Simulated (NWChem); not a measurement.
**One shape, several levels: C3H3N (acrylonitrile)**

Wanted: a comparison of 4 runs (HF/6-311+G**, B3LYP/6-311+G**, M06-2X/6-311+G**, MP2/6-311+G**) of C3H3N (acrylonitrile). 

The calculation is run with NWChem 7.3.0.

11 further runs of the same task are left out: 11 set aside as unsound or not needed. Runs told in other sessions of the task aren't counted.

**Experimental background.**

Vinyl cyanide (C₃H₃N), free molecule: rotational constants, level spacings and dipole moment

Q: What are the rotational constants of the ground vibrational state?
A: For the main isotopologue in the gas, rotational spectroscopy gives A = 49850.69655 ± 0.00043 MHz, B = 4971.212565 ± 0.000037 MHz and C = 4513.828516 ± 0.000039 MHz, quoted from earlier work [1]. These constants include zero-point motion, whose effect is far larger than the stated uncertainties. A calculated equilibrium geometry therefore needs a vibrational correction before the comparison means anything at this precision.

Q: How do the constants change when the molecule vibrates?
A: Coupled fits to laboratory spectra, largely broadband and taken at room temperature, show shifts in both directions [1]. In the ν₁₀ state all three constants fall, to A = 49550.03 ± 0.63, B = 4965.6692 ± 0.0098 and C = 4509.6228 ± 0.0013 MHz [1]. In the combination state ν₁₁ + ν₁₅ they rise, to 49890.72 ± 0.61, 4992.6723 ± 0.0070 and 4531.6029 ± 0.0013 MHz [1]. The largest changes are in A, which is 51864.336 ± 0.036 MHz in 2ν₁₅ but 47990.329 ± 0.047 MHz in 3ν₁₁ [1]. The ν₁₄ state lies between these two, at 50344.872 ± 0.021 MHz [1].

Q: Which vibrational energies are known from the same spectra?
A: Perturbations in the rotational spectrum fix the spacings between interacting levels very closely. The ν₁₁ + ν₁₅ level lies 2.391494 ± 0.000005 cm⁻¹ above ν₁₀, and 2ν₁₁ + ν₁₅ lies 6.44502 ± 0.00003 cm⁻¹ above ν₁₀ + ν₁₁ [1]. Above 2ν₁₅, ν₁₄ follows at 18.31812 ± 0.00002 cm⁻¹ and 3ν₁₁ at 23.16415 ± 0.00003 cm⁻¹ [1]. These are differences between anharmonic levels, not fundamental frequencies. Harmonic calculations can easily err by more than the smaller gaps, and may even reverse the order of the levels.

Q: What is the dipole moment?
A: The larger component, μₐ, is 3.815 ± 0.012 D from earlier laboratory work [2]. The smaller one, μ_b, is less settled: laboratory determinations quoted from 1985 and 2011 gave 0.894 ± 0.068 D and 0.687 ± 0.008 D [2]. Relative intensities of a-type and b-type lines from the cold interstellar cloud TMC-1 give 0.80 ± 0.03 D, with μₐ held at the laboratory value [2].

Q: Which value of μ_b suits a comparison best?
A: The astronomical study finds that the previously derived μ_b cannot reproduce its b-type intensities [2]. Its own result lies between the 1985 and 2011 values, and differs from the 2011 one by more than the combined uncertainties. Until the disagreement is resolved, a calculated μ_b is better set against the range of these three values than against the one with the smallest stated error.

Sources

[1] "Laboratory Characterization and Astrophysical Detection of Vibrationally Excited States of Vinyl Cyanide in Orion-KL" (2014, arXiv:1407.4363)
[2] "CN and CCH derivatives of ethylene and ethane: Confirmation of the detection of CH$_3$CH$_2$CCH in TMC-1" (2024, arXiv:2404.07585)

The runs below aren't set against these values.

### Step 1. Starting point

C3H3N has 7 atoms, charge 0, and is taken as a singlet. As SMILES, `C=CC#N`. One bond was lengthened or shortened from a relaxed shape.

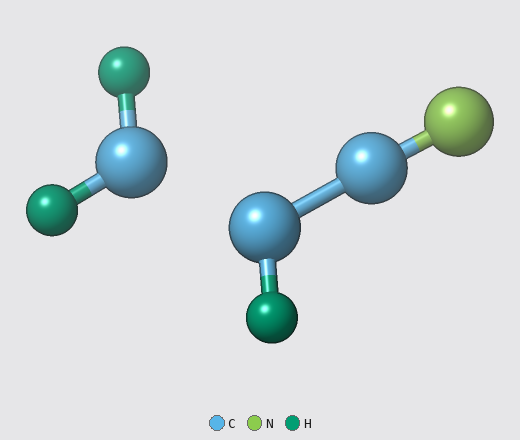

Viewed from a chosen angle; carbon blue, nitrogen green, hydrogen teal.

### Step 2. A single-point energy at HF/6-311+G(d,p) (run 1)

The input, calc.nw:

```
start calc
memory total 2200 mb

geometry units angstrom noautosym nocenter noautoz
   C       -0.814541       1.046829      -0.542533
   C        0.371580       0.105220       0.289410
   C        0.413320      -1.315880       0.218830
   N        0.465120      -2.465750       0.175380
   H       -1.578331       0.583969      -1.155273
   H       -0.814201       2.126689      -0.464483
   H        1.135950       0.570750       0.902750
end

basis "ao basis" spherical bse
   * library 6-311+G**
end

scf
   thresh 1e-08
   maxiter 80
end

task scf
```

Run with:

```bash
nwchem calc.nw > calc.out
```

Standard output:

```text
[...]
  functions       =   106
[...]
  wavefunction    = RHF
[...]
         Total SCF energy =   -169.699790769138
      One-electron energy =   -395.444910884979
      Two-electron energy =    141.166501744680
 Nuclear repulsion energy =     84.578618371161
        Time for solution =     16.7s
[...]
```

Run time: 18 s. Hardware: 1 thread of Intel Xeon 6975P-C (Granite Rapids), shared host; peak memory 0.097 GiB.

### Step 3. A single-point energy at B3LYP/6-311+G(d,p) (run 2)

The input, c3h3n.xyz:

```xyz
7

C     -0.814541     1.046829    -0.542533
C      0.371580     0.105220     0.289410
C      0.413320    -1.315880     0.218830
N      0.465120    -2.465750     0.175380
H     -1.578331     0.583969    -1.155273
H     -0.814201     2.126689    -0.464483
H      1.135950     0.570750     0.902750
```

The input, run.py:

```python
from ase.io import read
from ase.calculators.nwchem import NWChem

mol = read('c3h3n.xyz')

calc = NWChem(
    label='c3h3n',
    theory='dft',
    memory='2200 mb',
    basis='6-311+G**',
    basispar='spherical bse',
    dft={'xc': 'b3lyp', 'mult': '1', 'grid': 'fine', 'convergence': 'energy 1e-08', 'iterations': '100', 'mulliken': None},
    task='energy',
)
mol.calc = calc

print("Total energy (eV):", round(mol.get_potential_energy(), 6))
print("dipole (e A):", mol.get_dipole_moment().round(4))
```

Run with:

```bash
export ASE_NWCHEM_COMMAND="nwchem PREFIX.nwi > PREFIX.nwo"
python run.py
```

Standard output:

```text
Total energy (eV): -4647.600741
dipole (e A): [-0.1419  0.8478 -0.0466]
```

The calculator wrote c3h3n.nwi:

```
title "c3h3n"

permanent_dir c3h3n

scratch_dir c3h3n

start c3h3n

geometry units angstrom nocenter noautosym noautoz
  C  -8.1454099999999996e-01 1.0468290000000000e+00 -5.4253300000000004e-01
  C  3.7158000000000002e-01 1.0521999999999999e-01 2.8941000000000000e-01
  C  4.1332000000000002e-01 -1.3158799999999999e+00 2.1883000000000000e-01
  N  4.6511999999999998e-01 -2.4657499999999999e+00 1.7538000000000001e-01
  H  -1.5783309999999999e+00 5.8396899999999996e-01 -1.1552730000000000e+00
  H  -8.1420099999999995e-01 2.1266889999999998e+00 -4.6448299999999998e-01
  H  1.1359500000000000e+00 5.7074999999999998e-01 9.0275000000000005e-01
end

memory 2200 mb

basis spherical bse noprint
   * library 6-311+G**
end

dft
  xc b3lyp
  mult 1
  grid fine
  convergence energy 1e-08
  iterations 100
  mulliken
end

task dft energy
```

c3h3n.nwo:

```text
Northwest Computational Chemistry Package (NWChem) 7.3.0
             --------------------------------------------------------

           Job information
           ---------------

    nwchem branch   = 7.3.0
    use scalapack   = T
    input           = c3h3n.nwi
    prefix          = c3h3n.
    data base       = c3h3n/c3h3n.db
    status          = startup
    nproc           =        1

           Memory information
           ------------------

    heap     =     72089600 doubles =      550.0 Mbytes
    stack    =     72089597 doubles =      550.0 Mbytes
    global   =    144179200 doubles =     1100.0 Mbytes (distinct from heap & stack)
    total    =    288358397 doubles =     2200.0 Mbytes
    verify   = yes
    hardfail = no

           Directory information
           ---------------------

  0 permanent = c3h3n
  0 scratch   = c3h3n

                                NWChem Input Module
                                -------------------

                                       c3h3n
                                       -----

[... 86 lines left out ...]
  convergence criterion.
[... 17 lines left out ...]
          Convergence on energy requested:  1.00D-08
[... 1 line left out ...]
          Convergence on gradient requested:  5.00D-04
[... 24 lines left out ...]
          Convergence Information
[... 2 lines left out ...]
          total energy or number of iterations.
[... 27 lines left out ...]
 1-e energy   =    -393.493423
[... 29 lines left out ...]
   convergence    iter        energy       DeltaE   RMS-Dens  Diis-err    time
[... 14 lines left out ...]
      One electron energy =     -396.134612629689
[... 1 line left out ...]
    Exchange-Corr. energy =      -24.033008638273
[... 6 lines left out ...]
                       DFT Final Molecular Orbital Analysis
[... 774 lines left out ...]
 center of mass
 --------------
 x =   0.17430236 y =  -1.18269547 z =   0.04710282

 moments of inertia (a.u.)
 ------------------
         398.361356539444         111.805857841970         -42.679529665399
         111.805857841970          95.060002350058          58.171956456316
         -42.679529665399          58.171956456316         437.045171000363

     Multipole analysis of the density
     ---------------------------------

     L   x y z        total         alpha         beta         nuclear
     -   - - -        -----         -----         ----         -------
     0   0 0 0     -0.000000    -14.000000    -14.000000     28.000000

     1   1 0 0     -0.268107     -1.855038     -1.855038      3.441970
[... 8 lines of this table left out ...]
     2   0 0 2    -17.899952    -18.121514    -18.121514     18.343077

 Task  times  cpu:       16.2s     wall:       16.2s
 Total times  cpu:       16.2s     wall:       16.2s
```

Wall time 17 s (1 thread of Intel Xeon 6975P-C (Granite Rapids), shared host); peak memory 0.11 GiB.

Run 3 isn't shown in full; the table further down has it.

### Step 4. The energy at MP2/6-311+G(d,p) (run 4)

The input, sp.nw:

```
start sp
title "C3H3N mp2"
memory total 2200 mb
charge 0

geometry units angstroms noautosym nocenter noautoz
 C       -0.814541       1.046829      -0.542533
 C        0.371580       0.105220       0.289410
 C        0.413320      -1.315880       0.218830
 N        0.465120      -2.465750       0.175380
 H       -1.578331       0.583969      -1.155273
 H       -0.814201       2.126689      -0.464483
 H        1.135950       0.570750       0.902750
end

basis spherical bse
 * library 6-311+G**
end

scf
 thresh 1e-08
 maxiter 80
 print medium
end

mp2
 freeze core 4
 tight
end

task mp2
```

Run with:

```bash
nwchem sp.nw > sp.out
```

Standard output:

```text
[...]
  functions       =   106
[...]
  wavefunction    = RHF
[...]
         Total SCF energy =   -169.699790769138
      One-electron energy =   -395.444910884979
      Two-electron energy =    141.166501744680
 Nuclear repulsion energy =     84.578618371161
        Time for solution =     16.3s
[...]
          Total MP2 energy          -170.300575679306
[...]
```

It took 20 s on 1 thread of Intel Xeon 6975P-C (Granite Rapids), shared host; peak memory 0.29 GiB.

### Step 5. Overview of the runs

```csv
run,level,iteration cap,module,energy (Eh),dipole moment (D) of the reference,HOMO energy (eV),LUMO energy (eV),wall time
1,HF/6-311+G**,80,scf,-169.699791,4.77,-9.26,0.18,18 s
2,B3LYP/6-311+G**,100,dft,-170.796178,4.13,-7.29,-3.44,17 s
3,M06-2X/6-311+G**,100,dft,-170.708593,4.19,-8.50,-2.40,17 s
4,MP2/6-311+G**,80,mp2,-170.300576,–,-9.26,0.18,20 s
```

### Step 6. Outcome

| quantity | value |
| --- | --- |
| run 4: total energy | -170.30058 Eh |
| run 4: HOMO energy (Hartree–Fock orbitals) | -9.26 eV |
| run 4: LUMO energy (Hartree–Fock orbitals) | 0.18 eV |
| run 4: HOMO–LUMO gap (Hartree–Fock orbitals) | 9.45 eV |
| run 4: correlation energy (4 core orbitals frozen) | -600.8 mEh |

Over runs 1, 2, 3 the dipole moment (its size) runs from 4.13 D (B3LYP/6-311+G**) to 4.77 D (HF/6-311+G**). Over runs 1, 2, 3 the HOMO–LUMO gap runs from 3.85 eV (B3LYP/6-311+G**) to 9.45 eV (HF/6-311+G**). Exact exchange widens orbital gaps. Totals of different functionals can't be ranked against each other. All runs together took 72 s, the longest 20 s.
